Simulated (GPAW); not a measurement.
# BAs, AlAs and GaAs side by side

BAs, AlAs and GaAs in one structure type (F4̄3m), each from a PBE calculation by GPAW. They differ in one element alone, B, Al and Ga, which stand in one column of the periodic table. Each panel has its zero at its own valence-band top.

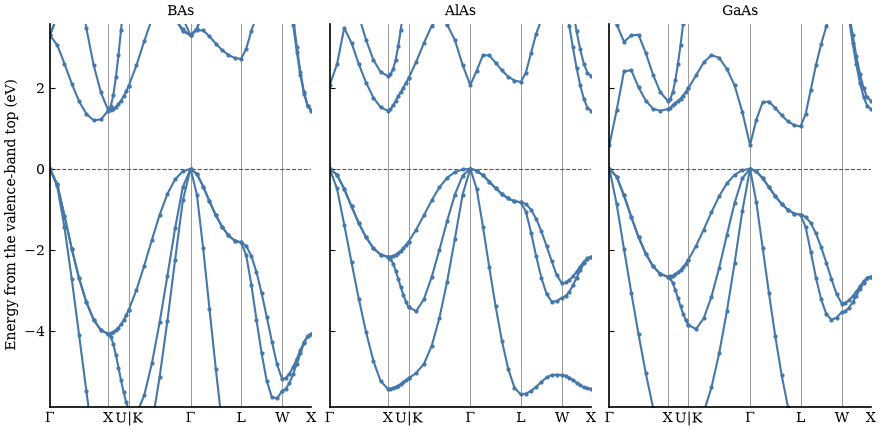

```
compound  a (Å)  gap on the path (eV)      kind  valence top                               conduction bottom
     BAs   4.78                  1.20  indirect            Γ  between X and Γ (about 25 % of the way from X)
    AlAs   5.66                  1.43  indirect            Γ                                               X
    GaAs   5.65                  0.59    direct            Γ                                               Γ
```

The gap doesn't follow the column: BAs has 1.20 eV, AlAs has 1.43 eV and GaAs has 0.59 eV. BAs is indirect, AlAs is indirect and GaAs is direct. Spin–orbit coupling is left out, which matters most for the heaviest of them.

Wall times in the study that this comes from, which may hold more runs than are used here (GPAW, PBE, 2 atoms), on shared hosts:

| run | formula | k-mesh | cutoff | hardware | wall time |
| --- | --- | --- | --- | --- | --- |
| SCF | BAs | 8×8×8 | 600 eV | 8 MPI ranks of AMD EPYC 9R45 (Zen 5) | 3.6 s |
| bands | BAs | – | 600 eV | 8 MPI ranks of AMD EPYC 9R45 (Zen 5) | 3.2 s |
| SCF | AlAs | 8×8×8 | 450 eV | 4 MPI ranks of Arm Neoverse V1 | 4.2 s |
| bands | AlAs | – | 450 eV | 4 MPI ranks of Arm Neoverse V1 | 4.4 s |
| SCF | GaAs | 8×8×8 | 450 eV | 4 MPI ranks of Arm Neoverse V1 | 4.2 s |
| bands | GaAs | – | 450 eV | 4 MPI ranks of Arm Neoverse V1 | 4.1 s |

Each time is that of one step. Some steps read the files of earlier runs, which need not all be listed here.
